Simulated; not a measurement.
# Monolayer ZnIn₂S₄: bands and energy distribution curves

A single sheet of ZnIn₂S₄, cut from the crystal (space group P6₃mc), with relaxed atoms (a = 3.850 Å in the plane). On the left, the states along lines of the zone; on the right, cuts at fixed wave vector, each scaled to its own maximum. Calculated with the LDA functional (a plane-wave cutoff of 420 eV and 12 × 12 × 1 k-points). Zero is the Fermi level.

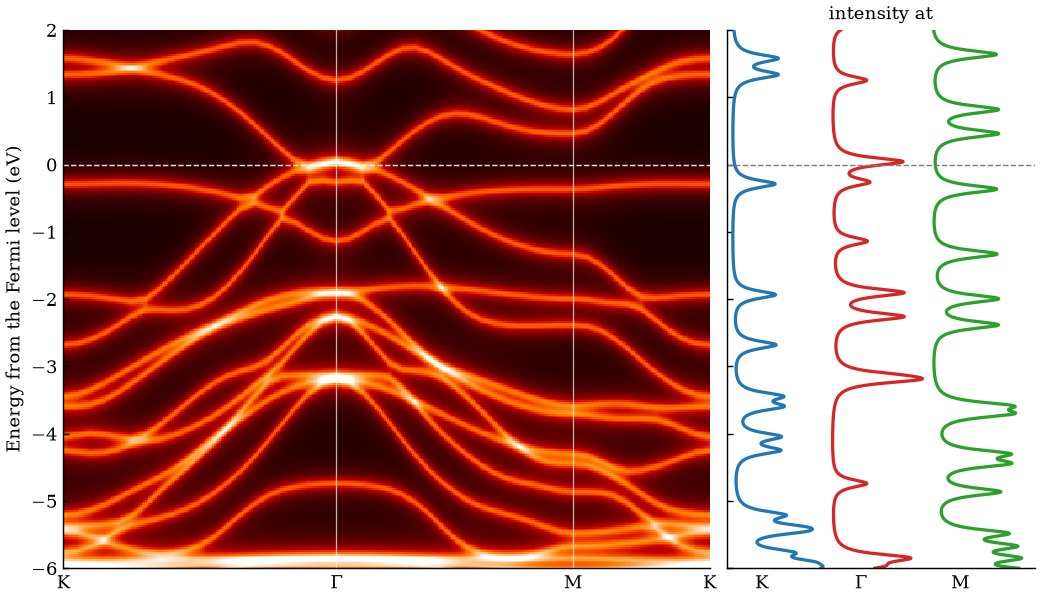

Bands cross the Fermi level on this path, so the sheet is a metal in this calculation. The layer is polar: the vacuum levels on its two sides differ by 2.6 eV, and that field shifts the states of one face against those of the other. Read downwards, the filled peaks at M begin at −0.37 and −1.33 eV.

For this picture levels are drawn 140 meV wide (full width at half height), and joined by number between the computed points, so a crossing can look like a narrow gap; bright means much weight. Kohn–Sham levels stand in for the energies that photoemission would measure, and matrix elements, which fade or hide some bands in a real spectrum, are left out. Photoemission itself sees only the part below zero. Counted by oxidation states this would be a semiconductor: LDA makes gaps too small and may have closed this one, or nearly so. The run has no spin–orbit coupling, which matters for In.

Run time: 22 s on 4 threads of Intel Xeon Platinum 8488C (Sapphire Rapids), shared host (SCF, states at listed k-points, fields at the nuclei and DOS, LDA, ZnIn2S4, 7 atoms, k-mesh 12×12×1, cutoff 420 eV).
